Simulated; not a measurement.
# Bands by layer and vacuum level of monolayer TiIN, part 2 of 4

Wanted: the bands by layer, the work function or ionisation potential, and valence spectra of monolayer TiIN.

DFT, r2SCAN, plane-wave PAW, default files, scalar-relativistic (the session's first sound run).

So far, gap on the k-mesh (eV): step 2 (the crystal that the slab is cut from) 0.335.

## 3. Relaxation

System of this step: TiIN. The cell holds 6 atoms: 2 I, 2 Ti and 2 N. Its edges and angles: a = 3.515 Å, b = 3.941 Å, c = 20.642 Å, α = 90.0°, β = 90.0°, γ = 90.0°. It derives from TiIN. How the cell was made: sheets cut from a layered crystal; 1 sheet. Regions: L1, 1 atom (1 I); L2, 2 atoms (1 N and 1 Ti); L3, 2 atoms (1 Ti and 1 N); rest, 1 atom (1 I). Vacuum lies along c.

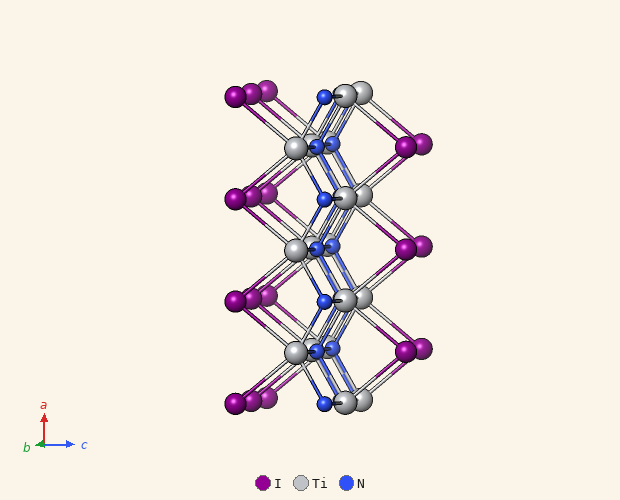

The cell of this step (iodine purple, titanium light grey, nitrogen blue). 3×2×1 cells are drawn. Some periodic images of atoms are drawn too.

The cut or typed positions aren't at rest, and spectra shift with geometry, so the relaxation comes first. A dispersion term is on.

input.yaml reads:

```yaml
crystal:
  lattice:
    - [3.515, 0.0, 0.0]
    - [0.0, 3.941, 0.0]
    - [0.0, 0.0, 20.64165]
  atoms:
    - { symbol: I, position: [0.5, 0.5, 0.636656953] }
    - { symbol: Ti, position: [0.0, 0.5, 0.534706528], spin: -0.6 }
    - { symbol: "N", position: [0.0, 0.0, 0.513014948] }
    - { symbol: "N", position: [0.5, 0.5, 0.486985052] }
    - { symbol: Ti, position: [0.5, 0.0, 0.465293472], spin: 0.6 }
    - { symbol: I, position: [0.0, 0.0, 0.363343047] }
magnetization:
  spin_polarized: true
kpoints:
  mp_grid: { grid: [6, 6, 1] }
scf:
  occupations: { method: fermi_dirac, width: 0.02 }
  n_extra_bands: 8
hamiltonian:
  xc: r2scan
  pseudopotentials: { kind: paw }
  dispersion: d3bj
output:
  forces: true
  write_potential: true
  volumetric_format: []
relax:
  f_tol: 0.03
  max_steps: 45
```

Started as:

```sh
$ dft run input.yaml --threads 4 --pin off --max-ram 12288MiB --backend cpu --events-out ev --progress --plain --runs-dir out
```

Numbers of over 12 decimals in the logs are rounded to 6 here.

The program printed:

```text
Warning: the engine holds no damping parameters fitted to this dispersion correction and functional, so the run takes those fitted to r2scan beside the three-body term, which d3bj leaves out (hamiltonian.dispersion, under Limitations)
[...]
Crystal: 6 atoms, lattice volume = 285.941 Å³
Basis set: ecut = 500 eV, 7305 PW (Γ), exchange–correlation on 108×120×640 points (64 copies of the dense FFT grid, shifted against one another)
Bands: 42, of which v1, the nominal top of the filled ones, is band 34 counted from 1 (33 counted from 0)
Symmetry: 4 space group operations
[...]
k-points: 16 of 36
[...]
Starting moments: Σ|m| = 1.2 μB on 2 of 6 sites
Starting magnetic order: antiferromagnet; an inversion exchanges its spin sublattices: spin-degenerate at every k-point
[...]
SCF iter   1: F=—  HF=-20851.218813 eV  |F-HF|=—  |Δ(HF+E_count)|=         —  Δρ=4.44e-2 (↑4.44e-2 ↓4.44e-2)  dr2=3.54e1  dr2_τ=6.03e-1  dr2_m=1.66e-1  M=-0.000 μB ∫|m|=0.558 μB  β_m=0.30  ethr=3.10e-3  ⟨swp⟩=9.4  Hψ=6131  notcnv=0
[...]
spin=Collinear: Resta preconditioning applied to the charge; magnetization (m = ρ↑ − ρ↓) channel mixes plain (no charge-response kernel on spin).
SCF iter   2: F=—  HF=-20843.583118 eV  |F-HF|=—  |Δ(HF+E_count)|=    7.64e0  Δρ=1.63e-2 (↑1.63e-2 ↓1.63e-2)  dr2=3.42e0  dr2_τ=1.30e-1  dr2_m=1.05e-1  M=0.000 μB ∫|m|=0.437 μB  β_m=0.30  ethr=3.10e-3  ⟨swp⟩=4.1  Hψ=3310  notcnv=0  defer=80  κ⁻¹=1.0e0(r=1)
[...]
SCF iter  13: F=-20843.156905 eV  HF=-20843.156905 eV  |F-HF|=1.82e-8  |Δ(HF+E_count)|=   5.19e-7  Δρ=4.42e-6 (↑4.42e-6 ↓4.39e-6)  dr2=2.20e-7  dr2_τ=2.59e-9  dr2_m=7.26e-9  M=0.000 μB ∫|m|=0.000 μB  ethr=4.27e-10  ⟨swp⟩=8.0  Hψ=9250  notcnv=0
WARN: the starting moments were not kept: the SCF closed with an absolute magnetisation of 2.3e-4 μB, where they sum to 1.2 μB in size (2 sites). That is at most 0.1 of that sum. Measured as dr2_m measures the in/out step, that magnetisation stands 3.4e-9 eV from none, at or under the dr2_threshold of 2.3e-5 eV: it is no larger than a step whose dr2_m would equal this threshold. The system may hold no moment; this SC [...]
SCF 1 converged in 13 iterations: F = -20843.156905 eV  dr2 = 2.20e-7
[...]
relax step   1: F+E_penalty+E_count = -20843.15690512 eV  Δ(F+E_penalty+E_count) = +0.000e0 eV  max|allowed force component| = 7.771e-1 eV/Å  Δτ_max = 0.0000 Å  (13 SCF iters, dr2 threshold 2.25e-5 eV, accepted)
[...]
Starting moments: Σ|m| = 1.2 μB on 2 of 6 sites; this step starts from the density that it was given
[...]
iter 1 solved again at ethr=4.75e-4 eV; its pass at ethr=3.10e-3 eV (dr2=3.23e-1 eV) is discarded
[...]
SCF iter   2: F=—  HF=-20843.167834 eV  |F-HF|=—  |Δ(HF+E_count)|=   7.42e-3  Δρ=1.56e-3 (↑1.56e-3 ↓1.56e-3)  dr2=2.05e-2  dr2_τ=3.92e-4  dr2_m=3.60e-5  M=-0.000 μB ∫|m|=0.002 μB  β_m=0.30  ethr=4.75e-4  ⟨swp⟩=2.4  Hψ=1994  notcnv=0  defer=92  κ⁻¹=1.0e0(r=1)
[...]
spin=Collinear: LDOS preconditioning applied to the charge; magnetization (m = ρ↑ − ρ↓) channel mixes plain (no charge-response kernel on spin).
SCF iter   3: F=—  HF=-20843.170056 eV  |F-HF|=—  |Δ(HF+E_count)|=   2.22e-3  Δρ=1.04e-3 (↑1.04e-3 ↓1.04e-3)  dr2=7.65e-3  dr2_τ=6.16e-5  dr2_m=1.85e-5  M=0.000 μB ∫|m|=0.001 μB  β_m=0.30  ethr=3.02e-5  ⟨swp⟩=2.1  Hψ=2047  notcnv=0  defer=92  κ⁻¹=1.2e-2(r=2)
[...]
SCF iter   7: F=-20843.172738 eV  HF=-20843.172735 eV  |F-HF|=3.16e-6  |Δ(HF+E_count)|=   2.48e-5  Δρ=2.44e-5 (↑2.44e-5 ↓2.44e-5)  dr2=3.64e-6  dr2_τ=4.06e-8  dr2_m=7.46e-9  M=0.000 μB ∫|m|=0.000 μB  ethr=3.65e-8  ⟨swp⟩=9.6  Hψ=10467  notcnv=0
the starting moments were not kept: the SCF closed with an absolute magnetisation of 4.9e-5 μB, where they sum to 1.2 μB in size (2 sites). That is at most 0.1 of that sum. Measured as dr2_m measures the in/out step, that magnetisation stands 3.9e-10 eV from none, at or under the dr2_threshold of 3.8e-5 eV: it is no larger than a step whose dr2_m would equal this threshold.
SCF 2 converged in 7 iterations: F = -20843.172738 eV  dr2 = 3.64e-6
relax step   2: F+E_penalty+E_count = -20843.17273835 eV  Δ(F+E_penalty+E_count) = -1.583e-2 eV  max|allowed force component| = 6.029e-1 eV/Å  Δτ_max = 0.1746 Å  (7 SCF iters, dr2 threshold 3.77e-5 eV, accepted)
SCF iter   1: F=—  HF=-20843.137507 eV  |F-HF|=—  |Δ(HF+E_count)|=         —  Δρ=1.35e-3 (↑1.35e-3 ↓1.35e-3)  dr2=4.38e-2  dr2_τ=3.27e-2  dr2_m=1.52e-4  M=0.000 μB ∫|m|=0.003 μB  β_m=0.30  ethr=1.28e-3  ⟨swp⟩=4.0  Hψ=2744  notcnv=0  defer=96
[...]
SCF iter   7: F=-20843.233338 eV  HF=-20843.233331 eV  |F-HF|=6.39e-6  |Δ(HF+E_count)|=   1.98e-5  Δρ=1.50e-5 (↑1.50e-5 ↓1.50e-5)  dr2=3.52e-6  dr2_τ=1.51e-8  dr2_m=1.06e-8  M=-0.000 μB ∫|m|=0.000 μB  ethr=2.13e-8  ⟨swp⟩=9.2  Hψ=10433  notcnv=0
[...]
SCF 3 converged in 7 iterations: F = -20843.233338 eV  dr2 = 3.52e-6
relax step   3: F+E_penalty+E_count = -20843.23333770 eV  Δ(F+E_penalty+E_count) = -6.060e-2 eV  max|allowed force component| = 1.164e-1 eV/Å  Δτ_max = 0.0891 Å  (7 SCF iters, dr2 threshold 2.27e-5 eV, accepted)
[...]
relax step   4: F+E_penalty+E_count = -20843.23534890 eV  Δ(F+E_penalty+E_count) = -2.011e-3 eV  max|allowed force component| = 6.345e-2 eV/Å  Δτ_max = 0.0147 Å  (9 SCF iters, accepted)
SCF iter   1: F=—  HF=-20843.236023 eV  |F-HF|=—  |Δ(HF+E_count)|=         —  Δρ=2.16e-4 (↑2.16e-4 ↓2.16e-4)  dr2=6.25e-4  dr2_τ=5.85e-4  dr2_m=1.44e-7  M=-0.000 μB ∫|m|=0.000 μB  β_m=0.30  ethr=4.45e-6  ⟨swp⟩=2.4  Hψ=2550  notcnv=0  defer=88
[...]
SCF iter   8: F=-20843.235854 eV  HF=-20843.235854 eV  |F-HF|=7.59e-9  |Δ(HF+E_count)|=   2.11e-8  Δρ=1.54e-6 (↑1.54e-6 ↓1.54e-6)  dr2=2.05e-8  dr2_τ=3.80e-10  dr2_m=2.21e-12  M=0.000 μB ∫|m|=0.000 μB  ethr=6.45e-11  ⟨swp⟩=6.8  Hψ=8284  notcnv=0
[...]
SCF 5 converged in 8 iterations: F = -20843.235854 eV  dr2 = 2.05e-8
relax step   5: F+E_penalty+E_count = -20843.23585415 eV  Δ(F+E_penalty+E_count) = -5.052e-4 eV  max|allowed force component| = 2.492e-3 eV/Å  Δτ_max = 0.0073 Å  (8 SCF iters, accepted)
NSCF: frozen V_eff on 16 k-points
the band table was solved once a step of the walk had ended and its energy, with any forces and stress, was formed, with the checks that follow a solve (7389 applications of the Hamiltonian). They found nothing against the state; the energy, forces and stress were not computed again (output.eigenvalues in the input reference)
[...]
SCF iter   2: F=-20843.235854 eV  HF=-20843.235854 eV  |F-HF|=8.82e-9  |Δ(HF+E_count)|=   6.07e-9  Δρ=1.29e-6 (↑1.29e-6 ↓1.29e-6)  dr2=1.71e-8  dr2_τ=2.78e-10  dr2_m=1.21e-12  M=0.000 μB ∫|m|=0.000 μB  ethr=1.15e-11  ⟨swp⟩=6.2  Hψ=7180  notcnv=0
[...]
SCF 6 converged in 2 iterations: F = -20843.235854 eV  dr2 = 1.71e-8
[...]
WARN: The output density's exchange-correlation potential varies sharply where the density is thin. Do not read a vacuum level from v_tot or v_xc, or from such a field of the output density. On a cell that repeats whose density bears no net charge and no dipole along the vacuum's axis use v_es (v_loc + v_h of the components); under efield.dipole_correction with no amplitude use v_es + v_field, which holds any externa [...]
SCF converged after 2 iterations
Stability not checked: this state was not tested for a lower state beside it, because the mixer in use, unlike msr1, does not test its closes by its own steps (another_mixer; see scf.mixing.algorithm and scf.lower_state_search)
Magnetization: 0.0000 μB (34.0000 up, 34.0000 down)
Absolute magnetization: 0.0000 μB (∫|ρ↑−ρ↓|, with the PAW one-centre terms)
[...]
Per-site moments (μB) at R_I (Å): [(3.019307477983975e-8, 1.159294), (-3.9242097833048264e-8, 0.828779), (2.707196661512436e-9, 0.828779), (8.904845474261896e-9, 0.828779), (3.3450358650227046e-8, 0.828779), (-3.775019029719445e-8, 1.159294)]
Free energy (F): -20843.235854 eV
[...]
Internal energy: -20843.235544 eV  (E = F + TS)
E sigma→0 (E₀):  -20843.235699 eV
Entropy (-TS):   -0.000310 eV (-0.052 meV/atom)
Fermi energy:    0.593889 eV
[...]
--- Forces (eV/Å), atoms counted from 1 ---
  atom   1  I     -0.00000000     0.00000000    -0.00033821
  atom   2  Ti     0.00000000     0.00000000     0.00248783
  atom   3  N      0.00000000     0.00000000     0.00102590
  atom   4  N     -0.00000000    -0.00000000    -0.00102495
  atom   5  Ti    -0.00000000     0.00000000    -0.00248844
  atom   6  I      0.00000000     0.00000000     0.00033800
  max |Σ_I F_I| component: 1.31e-7 eV/Å
--- Band table (eV; the first three rows and the last of 32) ---
  k-point 0 ↑: bands = [... 30 lower, -0.6492, -0.1871, 0.0358, 0.5253, 0.6625, 2.4191, 2.4498, 2.8233, ... 4 higher]
  k-point 1 ↑: bands = [... 30 lower, -1.1215, -0.8137, 0.0858, 0.2932, 1.3665, 2.0443, 2.5329, 2.5524, ... 4 higher]
  k-point 2 ↑: bands = [... 30 lower, -1.5536, -1.4111, 0.1978, 0.2813, 2.0008, 2.1673, 2.2091, 2.7476, ... 4 higher]
  k-point 15 ↓: bands = [... 30 lower, -1.6852, -1.6852, -1.5759, -1.5759, 1.8056, 1.8056, 2.6876, 2.6876, ... 4 higher]
--- Relaxed structure (5 steps of the walk, 5 accepted, 0 SCFs on fresh bases) ---
  F+E_penalty+E_count = -20843.23585415 eV   max|allowed force component| = 2.492e-3 eV/Å
  atoms:
    - { symbol: I, position: [0.500000, 0.500000, 0.640169] }
    - { symbol: Ti, position: [-7.650989190717885e-19, 0.500000, 0.533924] }
    - { symbol: N, position: [1.864546890090652e-18, 0, 0.514922] }
    - { symbol: N, position: [0.500000, 0.500000, 0.485078] }
    - { symbol: Ti, position: [0.500000, 0, 0.466076] }
    - { symbol: I, position: [-3.435097273746466e-18, 0, 0.359831] }
```

Wall time 85 s (4 threads of Intel Xeon Platinum 8375C at 2.90GHz (Ice Lake), shared host); peak memory 1.6 GiB; 5.4 min of CPU time.

The steps of the relaxation:

```
step  energy less that of the first step (eV)  largest force component (eV/Å)
   1                                   0.0000                          0.7771
   2                                  -0.0158                          0.6029
   3                                  -0.0764                          0.1164
   4                                  -0.0784                          0.0634
   5                                  -0.0789                          0.0025
```

The run keeps the 4 symmetry operations that it works with, so distortions that break them were not tested.

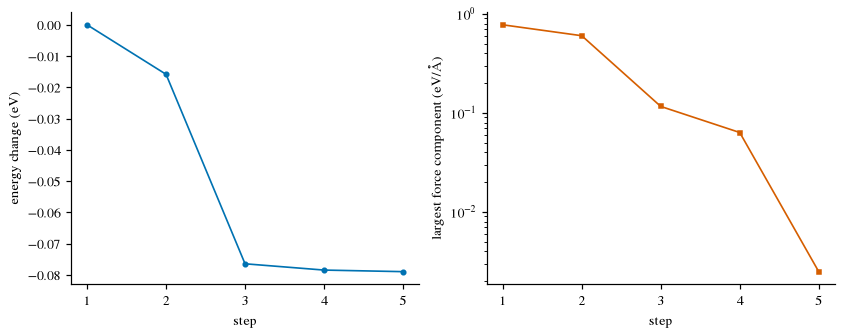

Energy and largest force along the relaxation.

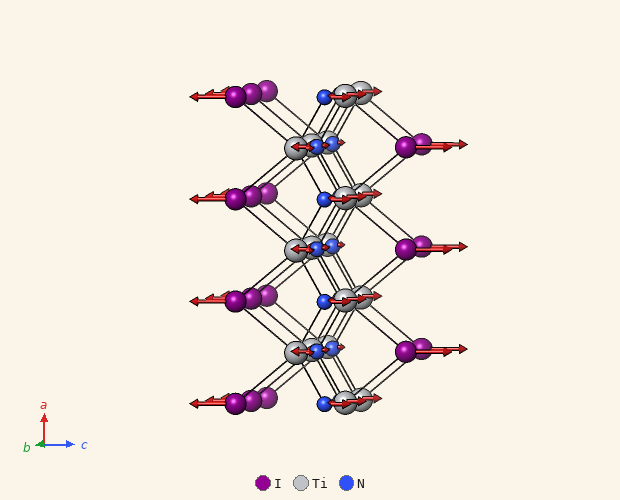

Displacements in the relaxation, exaggerated; the longest in the cell stands for 0.07 Å. 3×2×1 cells are drawn. Some periodic images of atoms are drawn too.

The atoms that moved most (Å):

```
atom     dx     dy      dz  length
  I1  0.000  0.000   0.073   0.073
  I6  0.000  0.000  -0.073   0.073
  N4  0.000  0.000  -0.039   0.039
  N3  0.000  0.000   0.039   0.039
 Ti5  0.000  0.000   0.016   0.016
 Ti2  0.000  0.000  -0.016   0.016
```

Final coordinates:

```cif
data_structure
_symmetry_space_group_name_H-M 'P 1'
_symmetry_Int_Tables_number 1
_cell_length_a 3.5150
_cell_length_b 3.9410
_cell_length_c 20.6416
_cell_angle_alpha 90.000
_cell_angle_beta 90.000
_cell_angle_gamma 90.000
_cell_volume 285.94
loop_
_atom_site_label
_atom_site_type_symbol
_atom_site_fract_x
_atom_site_fract_y
_atom_site_fract_z
_atom_site_occupancy
I1 I 0.50000 0.50000 0.64017 1
Ti2 Ti 0.00000 0.50000 0.53392 1
N3 N 0.00000 0.00000 0.51492 1
N4 N 0.50000 0.50000 0.48508 1
Ti5 Ti 0.50000 0.00000 0.46608 1
I6 I 0.00000 0.00000 0.35983 1
```

A gap read on the k-mesh alone can miss the band edges.

This step gave:

- free energy: -20843.2359 eV
- energy at zero smearing: -20843.2357 eV
- Fermi energy: 0.5939 eV
- symmetry operations: 4
- gap on the k-mesh: 0.1372 eV
- ionisation potential, upper face: 5.532 eV
- upper vacuum level less the lowest empty level (Kohn–Sham affinity): 5.395 eV
- ionisation potential, lower face: 5.532 eV

The relaxation ends 13 meV an atom lower, with a largest force component of 0.0025 eV/Å. No moment survives the cycle: this start ends non-magnetic.

## 4. Bands by layer

The main run: bands along the zone's path, the projected DOS and the planar potential.

input.yaml reads:

```yaml
crystal:
  lattice:
    - [3.515, 0.0, 0.0]
    - [0.0, 3.941, 0.0]
    - [0.0, 0.0, 20.64165]
  atoms:
    - { symbol: I, position: [0.5, 0.5, 0.6401694709] }
    - { symbol: Ti, position: [0.0, 0.5, 0.5339241853], spin: -0.6 }
    - { symbol: "N", position: [0.0, 0.0, 0.5149215179] }
    - { symbol: "N", position: [0.5, 0.5, 0.4850784805] }
    - { symbol: Ti, position: [0.5, 0.0, 0.4660758156], spin: 0.6 }
    - { symbol: I, position: [0.0, 0.0, 0.3598305297] }
magnetization:
  spin_polarized: true
kpoints:
  mp_grid: { grid: [8, 8, 1] }
scf:
  occupations: { method: fermi_dirac, width: 0.02 }
  n_extra_bands: 9
hamiltonian:
  xc: r2scan
  pseudopotentials: { kind: paw }
output:
  forces: true
  write_potential: true
  volumetric_format: []
  efg: { contact_densities: true }
  dos:
    projected: true
    de: 0.05
    e_range: [-30, 12]
    method: { smearing: { sigma: 0.12, scheme: gaussian } }
  eigenstates:
    kpoints:
      - [0.5, 0.0, 0.0]
      - [0.45833333, 0.0, 0.0]
      - [0.41666667, 0.0, 0.0]
      - [0.375, 0.0, 0.0]
      - [0.33333333, 0.0, 0.0]
      - [0.29166667, 0.0, 0.0]
      # [... 40 more points ...]
      - [0.5, 0.08333333, 0.0]
      - [0.5, 0.04166667, 0.0]
    e_range: [-8.0, 6.0]
    unfold:
      supercell_matrix: [[1, 0, 0], [0, 1, 0], [0, 0, 1]]
      layers:
        axis: 3
        edges: [0.166047, 0.429298, 0.569367, 0.569467, 0.833952]
```

The program printed:

```text
[...]
Crystal: 6 atoms, lattice volume = 285.941 Å³
Basis set: ecut = 500 eV, 7305 PW (Γ), exchange–correlation on 108×120×640 points (64 copies of the dense FFT grid, shifted against one another)
Bands: 43, of which v1, the nominal top of the filled ones, is band 34 counted from 1 (33 counted from 0)
Symmetry: 4 space group operations
[...]
k-points: 25 of 64
[...]
Starting moments: Σ|m| = 1.2 μB on 2 of 6 sites
[...]
SCF iter   1: F=—  HF=-20850.501056 eV  |F-HF|=—  |Δ(HF+E_count)|=         —  Δρ=4.39e-2 (↑4.39e-2 ↓4.39e-2)  dr2=3.56e1  dr2_τ=5.96e-1  dr2_m=1.44e-1  M=-0.000 μB ∫|m|=0.600 μB  β_m=0.30  ethr=3.10e-3  ⟨swp⟩=8.8  Hψ=9923  notcnv=0
[...]
SCF iter  16: F=-20842.515756 eV  HF=-20842.515756 eV  |F-HF|=3.27e-10  |Δ(HF+E_count)|=   3.59e-9  Δρ=3.23e-7 (↑3.23e-7 ↓3.21e-7)  dr2=1.23e-9  dr2_τ=1.50e-11  dr2_m=4.47e-11  M=-0.000 μB ∫|m|=0.000 μB  ethr=2.09e-12  ⟨swp⟩=15.6  Hψ=15864  notcnv=0
SCF 1 converged in 16 iterations: F = -20842.515756 eV  dr2 = 1.23e-9
[...]
SCF converged after 16 iterations
Magnetization: -0.0000 μB (34.0000 up, 34.0000 down)
Absolute magnetization: 0.0000 μB (∫|ρ↑−ρ↓|, with the PAW one-centre terms)
[...]
Per-site moments (μB) at R_I (Å): [(6.061001354061479e-7, 1.159294), (6.249430483639621e-7, 0.828779), (-1.4133811049836079e-6, 0.828779), (1.4326982634973968e-6, 0.828779), (-6.404161486331297e-7, 0.828779), (-6.029079591823787e-7, 1.159294)]
Free energy (F): -20842.515756 eV
[...]
Internal energy: -20842.515587 eV  (E = F + TS)
E sigma→0 (E₀):  -20842.515671 eV
Entropy (-TS):   -0.000169 eV (-0.028 meV/atom)
Fermi energy:    0.593648 eV
[...]
--- Forces (eV/Å), atoms counted from 1 ---
  atom   1  I      0.00000000     0.00000000     0.05480314
  atom   2  Ti     0.00000000     0.00000000     0.00826855
  atom   3  N      0.00000000     0.00000000     0.01194791
  atom   4  N     -0.00000000    -0.00000000    -0.01194938
  atom   5  Ti    -0.00000000    -0.00000000    -0.00826891
  atom   6  I     -0.00000000     0.00000000    -0.05480223
  max |Σ_I F_I| component: 9.15e-7 eV/Å
[...]
atom   1  I  V_zz =   -24.535728   η = 0.0568   by run symmetry: allowed
            electrostatic potential = -8880.730698 V   contact ρ = 1602959.954558 e/Å³   contact ρ_s (e/Å³): all electrons +0.000001, valence -0.000004
  atom   2  Ti V_zz =    +7.379336   η = 0.4814   by run symmetry: allowed
[...]
atom   3  N  V_zz =    -0.616672   η = 0.7641   by run symmetry: allowed
[...]
atom   4  N  V_zz =    -0.616672   η = 0.7641   by run symmetry: allowed
[...]
atom   5  Ti V_zz =    +7.379336   η = 0.4814   by run symmetry: allowed
[...]
atom   6  I  V_zz =   -24.535734   η = 0.0568   by run symmetry: allowed
[...]
--- Band table (eV; the first three rows and the last of 50) ---
  k-point 0 ↑: bands = [... 30 lower, -0.6500, -0.1894, 0.0352, 0.5242, 0.6631, 2.4202, 2.4512, 2.8246, ... 5 higher]
  k-point 1 ↑: bands = [... 30 lower, -0.9644, -0.5959, 0.0642, 0.3250, 1.1459, 2.0907, 2.5549, 2.7320, ... 5 higher]
  k-point 2 ↑: bands = [... 30 lower, -1.3200, -1.2482, 0.1387, 0.2728, 1.8132, 2.1186, 2.1983, 2.5643, ... 5 higher]
  k-point 24 ↓: bands = [... 30 lower, -1.6863, -1.6863, -1.5767, -1.5767, 1.8063, 1.8063, 2.6889, 2.6889, ... 5 higher]
```

The job ended after 2.4 min (4 threads; peak memory 1.9 GiB).

Numbers from this step:

| Property | Result |
| --- | --- |
| free energy | -20842.5158 eV |
| energy at zero smearing | -20842.5157 eV |
| Fermi energy | 0.5936 eV |
| gap on the k-mesh | 0.1389 eV |
| ionisation potential, upper face | 5.534 eV |
| ionisation potential, lower face | 5.534 eV |

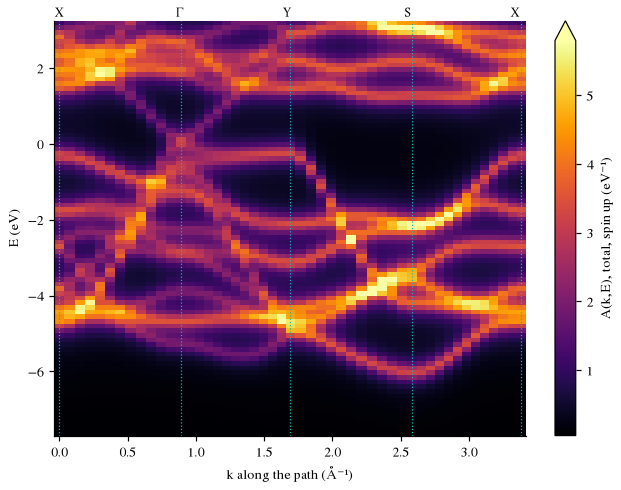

A(k,E), total, spin up over k along the path and E. Zero: valence-band maximum.

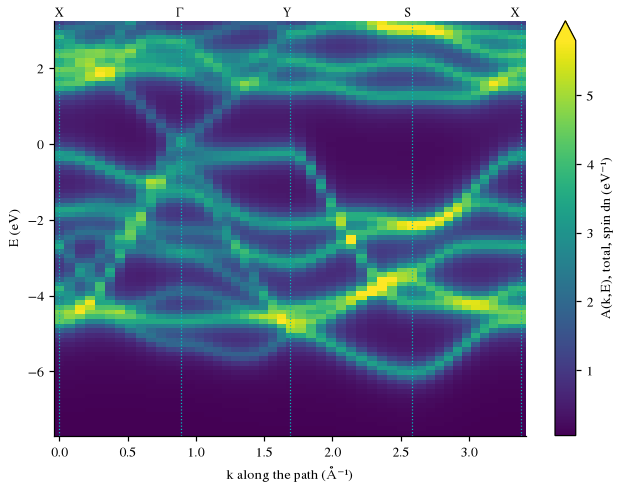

A(k,E), total, spin dn over k along the path and E. Zero: valence-band maximum.

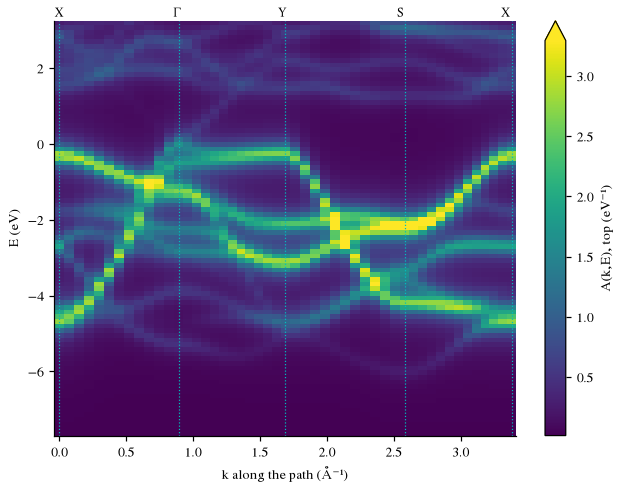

A(k,E), top over k along the path and E. Zero: valence-band maximum.

(Continued in part 3 of 4.)

[Logs are printed without paths, hosts, clocks, repeated set-up lines and the standing remarks that a program may print on its own settings, such as how far it seeks lower states.]

[Hosts, paths, dates, database ids (printed as entryN), source tags and the programs' standing remarks are cut or masked in the printed files.]

[Maps of the electrostatic potential energy from the program leave out the sawtooth potential of an applied field or a dipole correction, so their vacuum need not be flat; work functions include it.]
